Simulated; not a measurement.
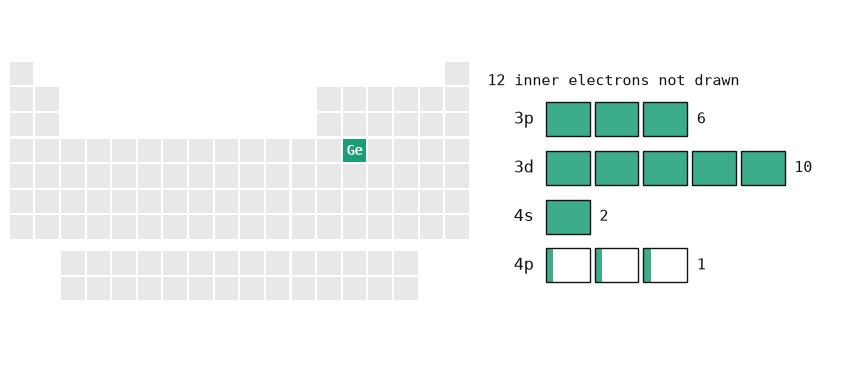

**Figure 1.** Left, the place of germanium in the periodic table; right, the outer shells as the input fills them: a box for each of the 2l + 1 orbitals, shaded by the share of the shell that is filled, with the electron count at the right.

Ge⁺: atomic calculation

- system: Ge⁺ (Z = 32, 31 electrons) in the configuration [Ar] 3d10 4s2 4p1 (high spin).
- method: scalar-relativistic Kohn-Sham, r2SCAN, spin-polarised, spherical densities, finite nucleus (the in-house radial solver)

### Input
```
Z 32
configuration [Ar] 3d10 4s2 4p1
relativity scalar-relativistic
functional r2scan,r2scan
spin polarised
nucleus finite rms 4.0742 fm
c 137.035999084
```

Energies in input and log are in hartree, lengths in bohr (the nuclear radius in fm).

Hardware: 1 thread of Arm Neoverse N1, 77 GiB of memory available, shared host.

The run was one of a batch that the task file lists, launched with:
```bash
python <driver script> task.json out
```

### Log
```
1s      1   1.0000        -404.28980333
2s      1   1.0000         -51.19257153
2p      1   3.0000         -44.70370511
3s      1   1.0000          -6.71226704
3p      1   3.0000          -4.70375331
3d      1   5.0000          -1.43741008
4s      1   1.0000          -0.76520866
4p      1   1.0000          -0.43457192
1s      2   1.0000        -404.28774533
2s      2   1.0000         -51.19266838
2p      2   3.0000         -44.70247039
3s      2   1.0000          -6.71089411
3p      2   3.0000          -4.70207848
3d      2   5.0000          -1.43370879
4s      2   1.0000          -0.71866200
4p      2   0.0000          -0.37670244
Etot -2098.899978704888
Ekin 2136.983370788263
Encl -5048.527351524455
Eh 892.2495250375595
Exc -79.60552300625511
err 4.783705795202423e-07
it 14
```

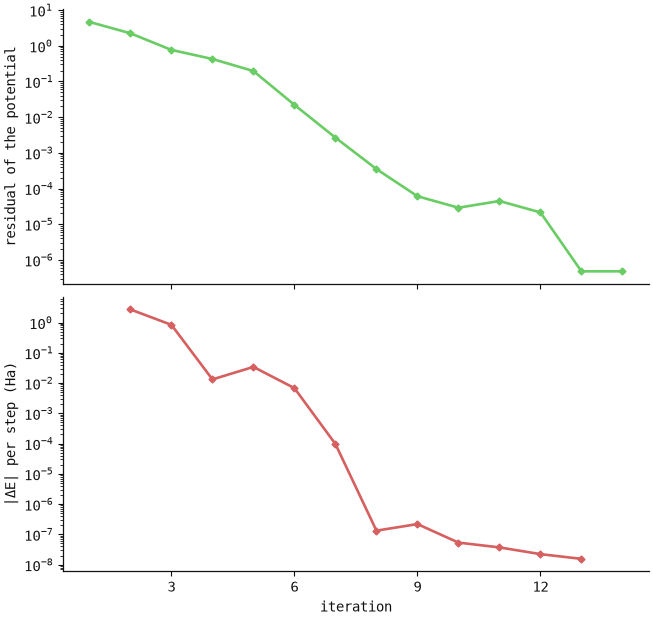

**Figure 2.** Convergence: residual of the potential and change of the energy from step to step (the smallest changes aren't drawn) against the iteration. The residual falls almost steadily, with no more than small rises or pauses. It goes from 4.7 to 4.8×10⁻⁷ in 14 steps.

### Slater integrals of the outer shells (hartree)

```
 integral   value
F0(4p,4p)  0.3592
F2(4p,4p)  0.1882
F0(4p,4s)  0.3928
G1(4p,4s)  0.2569
F0(4p,3d)  0.4674
F2(4p,3d)  0.0896
G1(4p,3d)  0.0334
G3(4p,3d)  0.0286
```

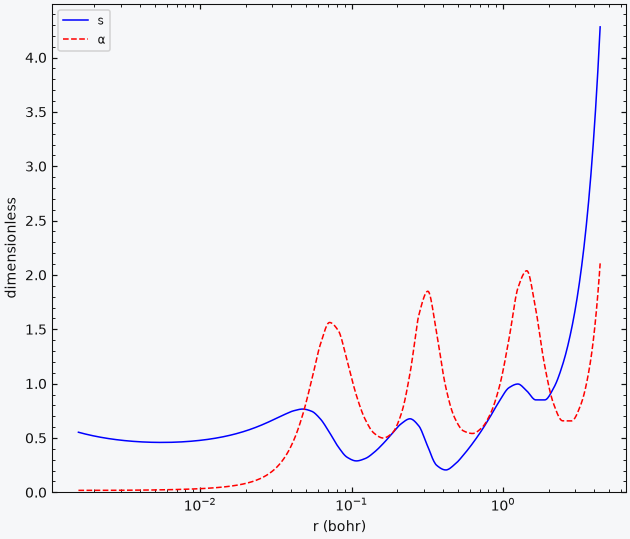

**Figure 3.** The reduced density gradient s and the kinetic indicator α = (τ − τW)/τunif, the ingredients of GGAs and meta-GGAs. s starts near 0.55 at the inner end, has maxima between the shells at r = 0.047 bohr (0.77), 0.24 bohr (0.68) and 1.3 bohr (1.00), and grows in the tail, to 4.3 at 4.4 bohr. α peaks at r = 0.071 bohr (1.6), 0.32 bohr (1.9) and 1.4 bohr (2.0), where shells overlap, and is small where one s orbital dominates. In the tail α rises again, to 2.1 at the end, as it does where the highest occupied level has l > 0.

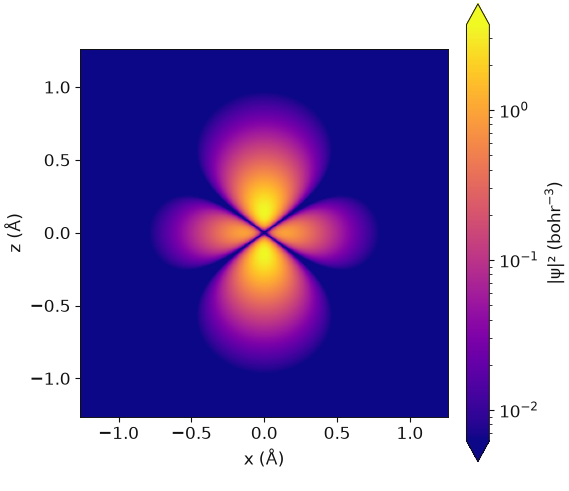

**Figure 4.** The 3d(z²) orbital of up spin. The radial function comes from the spherical calculation and is multiplied by a real spherical harmonic; the overall sign is chosen so that the largest lobe of P(r) is positive; at the scalar-relativistic level it is the large component. In the xz plane through the nucleus, the colour gives |ψ|² on a logarithmic scale. (1 bohr = 0.529 Å.) It has two nodal cones about z and no radial node. The maximum of P² lies at 0.506 bohr, ⟨r⟩ = 0.735 bohr, 90 % of the charge lies within 1.24 bohr, and the eigenvalue is −39.1 eV, with 5 electrons in the shell for this spin.

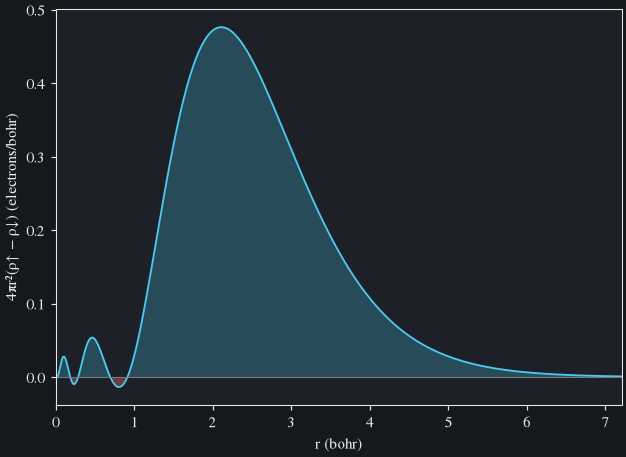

**Figure 5.** The radial spin density. The curve integrates to 1 unpaired electron, held by 4p (+1). Its largest value, 0.476 electrons/bohr, lies near r = 2.1 bohr. Regions of the opposite sign hold 0.0026 electrons in all, from the polarisation of filled shells.

### Summary

- outcome: converged
- total energy: −2098.9000 hartree
- kinetic energy: 2136.9834 hartree
- electron–nucleus energy: −5048.5274 hartree
- Hartree energy: 892.249525 hartree
- exchange–correlation energy: −79.605523 hartree
- radius at density 0.001 e/bohr³: 3.92 bohr
- SCF iterations: 14

Time and hardware: the run behind this took 0.24 s of wall time on one thread of Arm Neoverse N1. The machine was shared with other jobs.
